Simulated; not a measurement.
# BP (F-43m): Mn_B, q = −2

One charge state (−2) of a substitutional impurity in BP (F-43m), run in a cell of 54 host atoms with 1 B taken out and 1 Mn put in.

Method: plane-wave PAW DFT, r2SCAN; relaxation and single points of a defect supercell at fixed charge in a uniform background.

## Step 1: The structure

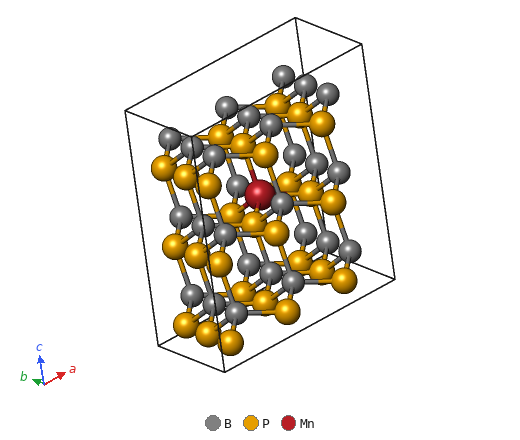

Start, viewed slightly off an axis; boron grey, phosphorus orange, manganese red.

The cell holds 54 atoms: 26 B, 27 P and 1 Mn. Its edges and angles: a = 9.623 Å, b = 9.623 Å, c = 9.623 Å, α = 60.0°, β = 60.0°, γ = 60.0°. It derives from BP (space group F-43m). Nearest the centre at fractional (0.667, 0.333, 0.667): Mn47 at 0.00 Å, P22 at 1.96 Å, P40 at 1.96 Å, P24 at 1.96 Å, P28 at 1.96 Å, B41 at 3.21 Å, B35 at 3.21 Å, B29 at 3.21 Å. The cell carries charge −2.

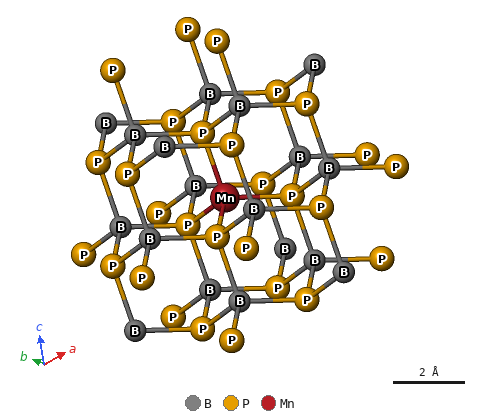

The atoms within 5 Å of the centre.

Known beforehand: the electronic dielectric constant, 9.31, and the static one, 9.42, computed on the host (DFPT, PBEsol, on the r2SCAN cell), and a cell off the functional's own equilibrium shifts the ionic part.

The cell's shortest repeat is 9.6 Å.

## Step 2: Relaxing the atoms, r2SCAN

Each atom starts 0.05 Å or so off its site in a random direction: a symmetric start keeps its symmetry, and would miss off-centre moves and Jahn–Teller distortions. Forces are taken on a 2×2×2 shifted mesh. The cell holds 2 electrons more than the neutral one, with a uniform background that keeps it neutral on the whole.

Input file qm2.relax/input.yaml:

```yaml
crystal:
  lattice:
    - [0.0, 6.80455623, 6.80455623]
    - [6.80455623, 0.0, 6.80455623]
    - [6.80455623, 6.80455623, 0.0]
  atoms:
    - { symbol: B, position: [0.0, 0.0, 0.0] }
    - { symbol: P, position: [0.25, 0.25, 0.25] }
    - { symbol: B, position: [0.0, 0.0, 0.33333333] }
    - { symbol: P, position: [0.25, 0.25, 0.58333333] }
    - { symbol: B, position: [0.0, 0.0, 0.66666667] }
    - { symbol: P, position: [0.25, 0.25, 0.91666667] }
    - { symbol: B, position: [0.0, 0.33333333, 0.0] }
    - { symbol: P, position: [0.25, 0.58333333, 0.25] }
    - { symbol: B, position: [0.0, 0.33333333, 0.33333333] }
    - { symbol: P, position: [0.25, 0.58333333, 0.58333333] }
    - { symbol: B, position: [0.0, 0.33333333, 0.66666667] }
    - { symbol: P, position: [0.25, 0.58333333, 0.91666667] }
    - { symbol: B, position: [0.0, 0.66666667, 0.0] }
    - { symbol: P, position: [0.25, 0.91666667, 0.25] }
    - { symbol: B, position: [0.0, 0.66666667, 0.33333333] }
    - { symbol: P, position: [0.25, 0.91666667, 0.58333333] }
    - { symbol: B, position: [0.0, 0.66666667, 0.66666667] }
    - { symbol: P, position: [0.25, 0.91666667, 0.91666667] }
    - { symbol: B, position: [0.33333333, 0.0, 0.0] }
    - { symbol: P, position: [0.58333333, 0.25, 0.25] }
    - { symbol: B, position: [0.33333333, 0.0, 0.33333333] }
    - { symbol: P, position: [0.58333333, 0.25, 0.58333333] }
    - { symbol: B, position: [0.33333333, 0.0, 0.66666667] }
    - { symbol: P, position: [0.58333333, 0.25, 0.91666667] }
    - { symbol: B, position: [0.33333333, 0.33333333, 0.0] }
    - { symbol: P, position: [0.58333333, 0.58333333, 0.25] }
    - { symbol: B, position: [0.33333333, 0.33333333, 0.33333333] }
    - { symbol: P, position: [0.58333333, 0.58333333, 0.58333333] }
    - { symbol: B, position: [0.33333333, 0.33333333, 0.66666667] }
    - { symbol: P, position: [0.58333333, 0.58333333, 0.91666667] }
    - { symbol: B, position: [0.33333333, 0.66666667, 0.0] }
    - { symbol: P, position: [0.58333333, 0.91666667, 0.25] }
    - { symbol: B, position: [0.33333333, 0.66666667, 0.33333333] }
    - { symbol: P, position: [0.58333333, 0.91666667, 0.58333333] }
    - { symbol: B, position: [0.33333333, 0.66666667, 0.66666667] }
    - { symbol: P, position: [0.58333333, 0.91666667, 0.91666667] }
    - { symbol: B, position: [0.66666667, 0.0, 0.0] }
    - { symbol: P, position: [0.91666667, 0.25, 0.25] }
    - { symbol: B, position: [0.66666667, 0.0, 0.33333333] }
    - { symbol: P, position: [0.91666667, 0.25, 0.58333333] }
    - { symbol: B, position: [0.66666667, 0.0, 0.66666667] }
    - { symbol: P, position: [0.91666667, 0.25, 0.91666667] }
    - { symbol: B, position: [0.66666667, 0.33333333, 0.0] }
    - { symbol: P, position: [0.91666667, 0.58333333, 0.25] }
    - { symbol: B, position: [0.66666667, 0.33333333, 0.33333333] }
    - { symbol: P, position: [0.91666667, 0.58333333, 0.58333333] }
    - { symbol: Mn, position: [0.66666667, 0.33333333, 0.66666667] }
    - { symbol: P, position: [0.91666667, 0.58333333, 0.91666667] }
    - { symbol: B, position: [0.66666667, 0.66666667, 0.0] }
    - { symbol: P, position: [0.91666667, 0.91666667, 0.25] }
    - { symbol: B, position: [0.66666667, 0.66666667, 0.33333333] }
    - { symbol: P, position: [0.91666667, 0.91666667, 0.58333333] }
    - { symbol: B, position: [0.66666667, 0.66666667, 0.66666667] }
    - { symbol: P, position: [0.91666667, 0.91666667, 0.91666667] }
  host:
    repeats: [3, 3, 3]
    atoms:
      - { symbol: B, position: [0.0, 0.0, 0.0] }
      - { symbol: P, position: [0.75, 0.75, 0.75] }
total_charge: -2
basis:
  ecutwfc: 500
  xc_grid: 2
hamiltonian:
  xc: r2scan
  pseudopotentials: { kind: paw, paw: { folder: soft_1 } }
kpoints:
  mp_grid: { grid: [2, 2, 2], shift: [0.5, 0.5, 0.5] }
scf:
  occupations: { method: fixed }
  max_iter: 80
output:
  forces: true
  charged_corrections:
    epsilon: 9.31
    static_epsilon: 9.42
    defect_position: [0.666667, 0.333333, 0.666667]
relax:
  f_tol: 0.02
  max_steps: 80
  random_displacement: { amplitude: 0.05, seed: 1775 }
checkpoint:
  write: "../qm2.relax.run"
  compress: false
  write_wavefunctions: true
  write_every: 100000
```

Command:

```bash
$ dft run input.yaml --threads 4 --pin off --max-ram 7536MiB --backend cpu --events-out ev --progress --plain --runs-dir out
```

Numbers of over 12 decimals in the logs are rounded to 6 here.

The program printed:

```text
[... repeated set-up lines and file paths are left out, and long positions are rounded to six places ...]
Engine: dft, aarch64-unknown-linux-gnu
Pseudopotentials: kind: paw
Pseudopotential: B, paw, valence charge 3, recommended cutoff 500 eV (meta_gga), soft_1/B.paw
Pseudopotential: P, paw, valence charge 5, recommended cutoff 500 eV (meta_gga), soft_1/P.paw
Pseudopotential: Mn, paw, valence charge 15, recommended cutoff 500 eV (meta_gga), soft_1/Mn.paw
Functional definition: r2SCAN
  parameter k0 = 0.174
  parameter k1 = 0.065
  parameter a1 = 4.9479
  exchange = r2scan_x(k0 = k0, k1 = k1, a1 = a1)
  correlation = r2scan_c
Crystal: 54 atoms, lattice volume = 630.129 Å³
Basis set: ecut = 500 eV, 16049 PW (Γ), exchange–correlation on 144×144×144 points (8 copies of the dense FFT grid, shifted against one another)
Bands: 169, of which v1, the nominal top of the filled ones, is band 115 counted from 1 (114 counted from 0)
Symmetry: 1 space group operations
k-points: 4 of 8 (time reversal used)
Non-local potential: B, projectors of the file, l = 0: 2, l = 1: 2, l = 2: 1
Non-local potential: P, projectors of the file, l = 0: 2, l = 1: 2, l = 2: 1
Non-local potential: Mn, projectors of the file, l = 0: 3, l = 1: 2, l = 2: 3, l = 3: 1
PAW form: soft (Blöchl's): semilocal exchange-correlation on the pseudo side does not see the compensation charge
PAW frozen core: B, regenerated for the run's functional (the file was generated under x = pbe(κ = 0.804, μ = 0.219515), c = pbe(β = 0.066725))
PAW frozen core: P, regenerated for the run's functional (the file was generated under x = pbe(κ = 0.804, μ = 0.219515), c = pbe(β = 0.066725))
PAW frozen core: Mn, regenerated for the run's functional (the file was generated under x = pbe(κ = 0.804, μ = 0.219515), c = pbe(β = 0.066725))
PAW one-centre angular grid: B, 302 points (default); XC on 223 of its mesh's 2233 points in the sphere
PAW one-centre angular grid: P, 302 points (default); XC on 160 Gauss nodes
PAW one-centre angular grid: Mn, 590 points (default); XC on 160 Gauss nodes
Initial density: superposition of atomic densities (chi_scale 0.1, normalization cell, long waves kept (reshape's long-wave potential 0.17 eV rms))
Initial wavefunctions: pseudopotential atomic-orbital guess
Functional: x = r2scan, c = r2scan; τ floored in thin density (d = 2e-4 eV/Å³)
SCF iter   1: F=—  HF=-28492.297130 eV  |F-HF|=—  |Δ(HF+E_count)|=         —  Δρ=1.31e-1  dr2=1.63e2  dr2_τ=6.69e0  ethr=3.10e-3  ⟨swp⟩=5.5  Hψ=2468  notcnv=0  defer=200
preconditioner: auto → Resta (q_TF=auto, 2.306 Å⁻¹)  ε∞=4.7  [insulator: Δε(μ)=0.114 eV  Ē_g=11.536 eV  n_scr=136 (ndim 8)  ℏωp=22.0 eV  f_vac=0.000  ε∞_Penn≈4.7]
SCF iter   2: F=—  HF=-28504.174071 eV  |F-HF|=—  |Δ(HF+E_count)|=    1.19e1  Δρ=1.84e-1  dr2=2.95e2  dr2_τ=5.27e0  ethr=3.10e-3  ⟨swp⟩=4.2  Hψ=1738  notcnv=0  defer=201
SCF iter   3: F=—  HF=-28473.980438 eV  |F-HF|=—  |Δ(HF+E_count)|=    3.02e1  Δρ=5.17e-2  dr2=1.54e1  dr2_τ=3.05e-1  ethr=3.10e-3  ⟨swp⟩=5.5  Hψ=1326  notcnv=0  defer=200
SCF iter   4: F=—  HF=-28474.919809 eV  |F-HF|=—  |Δ(HF+E_count)|=   9.39e-1  Δρ=8.11e-2  dr2=4.16e1  dr2_τ=5.81e-1  ethr=3.10e-3  ⟨swp⟩=4.0  Hψ=1336  notcnv=0  defer=205  recentre
SCF iter   5: F=—  HF=-28471.284941 eV  |F-HF|=—  |Δ(HF+E_count)|=    3.63e0  Δρ=2.42e-2  dr2=4.64e0  dr2_τ=5.15e-2  ethr=3.10e-3  ⟨swp⟩=4.5  Hψ=1371  notcnv=0  defer=197
SCF iter   6: F=—  HF=-28471.714234 eV  |F-HF|=—  |Δ(HF+E_count)|=   4.29e-1  Δρ=3.53e-2  dr2=8.40e0  dr2_τ=9.82e-2  ethr=2.02e-3  ⟨swp⟩=2.8  Hψ=1202  notcnv=0  defer=199
SCF iter   7: F=—  HF=-28471.169683 eV  |F-HF|=—  |Δ(HF+E_count)|=   5.45e-1  Δρ=1.49e-2  dr2=1.49e0  dr2_τ=1.17e-2  ethr=2.02e-3  ⟨swp⟩=2.0  Hψ=737  notcnv=0  defer=193
SCF iter   8: F=—  HF=-28471.061579 eV  |F-HF|=—  |Δ(HF+E_count)|=   1.08e-1  Δρ=3.18e-3  dr2=6.10e-2  dr2_τ=7.17e-4  ethr=6.47e-4  ⟨swp⟩=2.5  Hψ=541  notcnv=0  defer=205
SCF iter   9: F=—  HF=-28471.056034 eV  |F-HF|=—  |Δ(HF+E_count)|=   5.55e-3  Δρ=6.88e-4  dr2=2.35e-3  dr2_τ=2.45e-5  ethr=2.65e-5  ⟨swp⟩=2.8  Hψ=1178  notcnv=0  defer=208
SCF iter  10: F=—  HF=-28471.055492 eV  |F-HF|=—  |Δ(HF+E_count)|=   5.42e-4  Δρ=3.93e-4  dr2=8.14e-4  dr2_τ=1.27e-5  ethr=1.02e-6  ⟨swp⟩=2.0  Hψ=956  notcnv=0  defer=208
SCF iter  11: F=—  HF=-28471.055388 eV  |F-HF|=—  |Δ(HF+E_count)|=   1.03e-4  Δρ=2.30e-5  dr2=2.41e-6  dr2_τ=1.65e-7  ethr=3.54e-7  ⟨swp⟩=3.0  Hψ=964  notcnv=0  defer=208
SCF iter  12: F=-28471.055389 eV  HF=-28471.055389 eV  |F-HF|=9.08e-9  |Δ(HF+E_count)|=   5.54e-7  Δρ=4.79e-6  dr2=1.33e-7  dr2_τ=1.08e-8  ethr=1.05e-9  ⟨swp⟩=5.5  Hψ=1825  notcnv=0
SCF 1 converged in 12 iterations: F = -28471.055389 eV  dr2 = 1.33e-7
  greatest PAW one-centre occupation: 1.000 electrons in one spin orbital (limit 2), on the Mn atom at site 46 (counted from 0), in its partial waves of l = 1
relax step   1: F+E_penalty+E_count = -28471.05538892 eV  Δ(F+E_penalty+E_count) = +0.000e0 eV  max|allowed force component| = 3.209e0 eV/Å  Δτ_max = 0.0000 Å  (12 SCF iters, dr2 threshold 1.00e-5 eV, accepted)
[... the SCF cycles and remarks between the steps are left out from here to the last step ...]
relax step   2: F+E_penalty+E_count = -28472.74829808 eV  Δ(F+E_penalty+E_count) = -1.693e0 eV  max|allowed force component| = 9.467e-1 eV/Å  Δτ_max = 0.1224 Å  (8 SCF iters, dr2 threshold 1.00e-4 eV, accepted)
relax step   3: F+E_penalty+E_count = -28473.03557060 eV  Δ(F+E_penalty+E_count) = -2.873e-1 eV  max|allowed force component| = 1.622e-1 eV/Å  Δτ_max = 0.0693 Å  (6 SCF iters, dr2 threshold 5.60e-5 eV, accepted)
relax step   4: F+E_penalty+E_count = -28473.02903917 eV  Δ(F+E_penalty+E_count) = +6.531e-3 eV  max|allowed force component| = 2.174e-1 eV/Å  Δτ_max = 0.0671 Å  (8 SCF iters, dr2 threshold 1.64e-6 eV, rejected (line search))
SCF iter   1: F=—  HF=-28472.976650 eV  |F-HF|=—  |Δ(HF+E_count)|=         —  Δρ=2.36e-3  dr2=2.21e-2  dr2_τ=1.12e-1  ethr=9.73e-5  ⟨swp⟩=5.8  Hψ=1548  notcnv=0  defer=205
SCF iter   2: F=—  HF=-28473.039840 eV  |F-HF|=—  |Δ(HF+E_count)|=   6.32e-2  Δρ=1.34e-3  dr2=3.89e-3  dr2_τ=2.91e-4  ethr=9.59e-6  ⟨swp⟩=3.0  Hψ=1195  notcnv=0  defer=208
SCF iter   3: F=—  HF=-28473.042441 eV  |F-HF|=—  |Δ(HF+E_count)|=   2.60e-3  Δρ=1.17e-3  dr2=1.13e-2  dr2_τ=1.70e-4  ethr=1.69e-6  ⟨swp⟩=3.0  Hψ=972  notcnv=0  defer=208  recentre
SCF iter   4: F=—  HF=-28473.043404 eV  |F-HF|=—  |Δ(HF+E_count)|=   9.64e-4  Δρ=1.77e-3  dr2=2.59e-2  dr2_τ=3.24e-4  ethr=1.69e-6  ⟨swp⟩=3.0  Hψ=984  notcnv=0  defer=208
SCF iter   5: F=—  HF=-28473.042105 eV  |F-HF|=—  |Δ(HF+E_count)|=   1.30e-3  Δρ=1.19e-4  dr2=6.68e-5  dr2_τ=1.87e-6  ethr=1.69e-6  ⟨swp⟩=3.0  Hψ=978  notcnv=0  defer=208
SCF iter   6: F=—  HF=-28473.041901 eV  |F-HF|=—  |Δ(HF+E_count)|=   2.04e-4  Δρ=2.16e-5  dr2=1.63e-6  dr2_τ=1.00e-7  ethr=2.91e-8  ⟨swp⟩=3.0  Hψ=1143  notcnv=0  defer=208
SCF iter   7: F=—  HF=-28473.041903 eV  |F-HF|=—  |Δ(HF+E_count)|=   1.24e-6  Δρ=1.15e-5  dr2=8.63e-7  dr2_τ=1.67e-8  ethr=7.09e-10  ⟨swp⟩=3.0  Hψ=963  notcnv=0  defer=208
SCF iter   8: F=—  HF=-28473.041903 eV  |F-HF|=—  |Δ(HF+E_count)|=   7.95e-8  Δρ=5.67e-6  dr2=2.55e-7  dr2_τ=3.20e-9  ethr=3.75e-10  ⟨swp⟩=3.0  Hψ=956  notcnv=0  defer=208
SCF iter   9: F=-28473.041903 eV  HF=-28473.041903 eV  |F-HF|=1.76e-8  |Δ(HF+E_count)|=   5.54e-9  Δρ=1.53e-6  dr2=2.16e-8  dr2_τ=2.26e-10  ethr=4.35e-11  ⟨swp⟩=5.0  Hψ=1747  notcnv=0
SCF 5 converged in 9 iterations: F = -28473.041903 eV  dr2 = 2.16e-8
relax step   5: F+E_penalty+E_count = -28473.04190256 eV  Δ(F+E_penalty+E_count) = -6.332e-3 eV  max|allowed force component| = 1.049e-2 eV/Å  Δτ_max = 0.0261 Å  (9 SCF iters, accepted)
NSCF: frozen V_eff on 4 k-points
the band table was solved once a step of the walk had ended and its energy, with any forces and stress, was formed, with the checks that follow a solve (3903 applications of the Hamiltonian). They found nothing against the state; [...]
iter 1 solved again at ethr=9.34e-12 eV; its pass at ethr=3.10e-3 eV (dr2=2.15e-8 eV) is discarded
SCF iter   1: F=—  HF=-28473.041903 eV  |F-HF|=—  |Δ(HF+E_count)|=         —  Δρ=1.53e-6  dr2=2.16e-8  dr2_τ=2.26e-10  ethr=9.34e-12  ⟨swp⟩=1.0  Hψ=1888  notcnv=0
SCF iter   2: F=—  HF=-28473.041903 eV  |F-HF|=—  |Δ(HF+E_count)|=   1.25e-8  Δρ=5.28e-6  dr2=2.35e-7  dr2_τ=2.86e-9  ethr=9.34e-12  ⟨swp⟩=5.0  Hψ=1731  notcnv=0  recentre
SCF iter   3: F=-28473.041903 eV  HF=-28473.041903 eV  |F-HF|=2.55e-10  |Δ(HF+E_count)|=   1.29e-8  Δρ=4.44e-7  dr2=1.31e-9  dr2_τ=2.54e-11  ethr=9.34e-12  ⟨swp⟩=2.2  Hψ=1751  notcnv=0
SCF 6 converged in 3 iterations: F = -28473.041903 eV  dr2 = 1.31e-9
NSCF: frozen V_eff on 4 k-points
the band table was solved once a step of the walk had ended and its energy, with any forces and stress, was formed, with the checks that follow a solve (2487 applications of the Hamiltonian). They found nothing against the state; [...]
SCF converged after 3 iterations
Free energy (F): -28473.041903 eV
Harris-Foulkes:  -28473.041903 eV  (|F-HF|=2.55e-10)
Internal energy: -28473.041903 eV  (E = F + TS)
E sigma→0 (E₀):  -28473.041903 eV
Fermi energy:    11.160802 eV
--- Per-component energies (eV) ---
  E_band       = 252.387075
  E_kinetic    = 3585.780613
  E_local      = -5161.898501  (includes V_loc(G=0)·N_el)
  E_nonlocal   = 1514.414281
  E_hartree    = 1957.279398
  E_xc         = -2840.954188
  E_vxc        = -3095.975522  (∫ρ·V_xc dr)
  E_paw        = -18696.309374  (= ΣΔE_a)
  E_vpaw       = -649.617064  (= ΣTr[D̂ρ^β])
  E_aug_tail   = 0.000085  (compensation charges beyond the density's cutoff)
  E_vtau       = 145.125734  (kinetic-family band-sum trace: ∫τ·v_τ [+ j·A + Jᵃ·Aᵃ] dr)
  E_ewald      = -8828.138935
  E_core_change = -3.215281  (= ΣΔE_core)
  E_smearing   = -0.000000  (= −TS)
  E_closure    = 0.000000  (closes the sum)
  E_deformation_potential = -33.132504  (in the stress; not in F)
  Σ components = -28473.041903   (vs F -28473.041903, Δ=0.00e0)
--- Forces (eV/Å), atoms counted from 1 ---
  atom   1  B     -0.00061486     0.00311249     0.00020118
  atom   2  P      0.00313734    -0.00519266     0.00107435
  [... 19 atoms left out ...]
  atom  22  P      0.00757227     0.00755034     0.00540101
  [... 1 atom left out ...]
  atom  24  P     -0.00927910    -0.00060142     0.00118951
  atom  25  B      0.00198785     0.00021927    -0.00155634
  [... 2 atoms left out ...]
  atom  28  P      0.00037718    -0.00311205    -0.00348584
  atom  29  B     -0.00580866     0.00075972    -0.00221731
  [... 5 atoms left out ...]
  atom  35  B      0.00177568     0.00114565    -0.00069938
  [... 4 atoms left out ...]
  atom  40  P      0.00367790    -0.00394590    -0.00328701
  atom  41  B     -0.00054379    -0.00190064     0.00163226
  [... 3 atoms left out ...]
  atom  45  B     -0.00057075     0.00211528    -0.00328770
  [... 1 atom left out ...]
  atom  47  Mn     0.00731279     0.00344408     0.00804217
  [... 7 atoms left out ...]
  max |Σ_I F_I| component: 6.35e-3 eV/Å
--- Charged-cell corrections in eV (Makov–Payne, q = -2.000 e, ε = 9.420) ---
  F (periodic)     = -28473.041903  (uncorrected; the corrections below are reported, never added to it)
  E_corr1          = +1.029977  (monopole, q²α_M/2εL)
  F Makov-Payne    = -28472.011926  (F + E_corr1; no measured alignment; for a localised charge, not one spread in a band: unchecked)
  no potential alignment in this run, which stands beside a crystal: run the host's input off dft write-host-input, and read the two finished runs by dft place-levels (neither reads a slab, a wire or a sheet, whose cell leaves a vacuum)
--- Band table (eV) ---
  k-point 0: bands = ["-70.6384", "-38.2586", "-38.2420", "-38.2413", [... 161 left out ...] "15.8739", "15.8742", "15.9964", "16.1789"]
  k-point 1: bands = ["-70.6384", "-38.2586", "-38.2420", "-38.2413", [... 161 left out ...] "15.7836", "15.8410", "15.8963", "16.0525"]
  [... further k-points left out ...]
--- Relaxed structure (5 steps of the walk, 4 accepted, 0 SCFs on fresh bases) ---
  F+E_penalty+E_count = -28473.04190256 eV   max|allowed force component| = 1.049e-2 eV/Å
  atoms:
    - { symbol: B, position: [7.857804922411276e-5, -0.000408, -0.000976] }
    - { symbol: P, position: [0.249796, 0.249502, 0.248752] }
    [... 19 atoms left out ...]
    - { symbol: P, position: [0.581484, 0.247535, 0.580398] }
    [... 1 atom left out ...]
    - { symbol: P, position: [0.577244, 0.243386, 0.933283] }
    - { symbol: B, position: [0.331729, 0.332316, 0.002270] }
    [... 2 atoms left out ...]
    - { symbol: P, position: [0.577407, 0.600076, 0.576338] }
    - { symbol: B, position: [0.333660, 0.332088, 0.664956] }
    [... 5 atoms left out ...]
    - { symbol: B, position: [0.331819, 0.669327, 0.665169] }
    [... 4 atoms left out ...]
    - { symbol: P, position: [0.934299, 0.243342, 0.576226] }
    - { symbol: B, position: [0.666014, -0.000301, 0.664956] }
    [... 3 atoms left out ...]
    - { symbol: B, position: [0.666005, 0.332089, 0.332588] }
    [... 1 atom left out ...]
    - { symbol: Mn, position: [0.670126, 0.335901, 0.669108] }
    [... 7 atoms left out ...]
```

The job ended after 3.5 min (4 threads of Arm Neoverse V1, shared host; peak memory 3.1 GiB; 14 min of CPU time).

(Part 1 of 2 ends here.)

[Logs are printed without paths, hosts, clocks, repeated set-up lines and the standing remarks that a program may print on its own settings, such as how far it seeks lower states.]

[Hosts, paths, dates, database ids (printed as entryN), source tags and the programs' standing remarks are cut or masked in the printed files.]

[A defect's name tells the site on which it was built; relaxed atoms can leave that site.]

[For some hosts the program warned that the k-mesh of the response run may be too coarse for force constants and the static dielectric constant; such warnings are not shown here.]
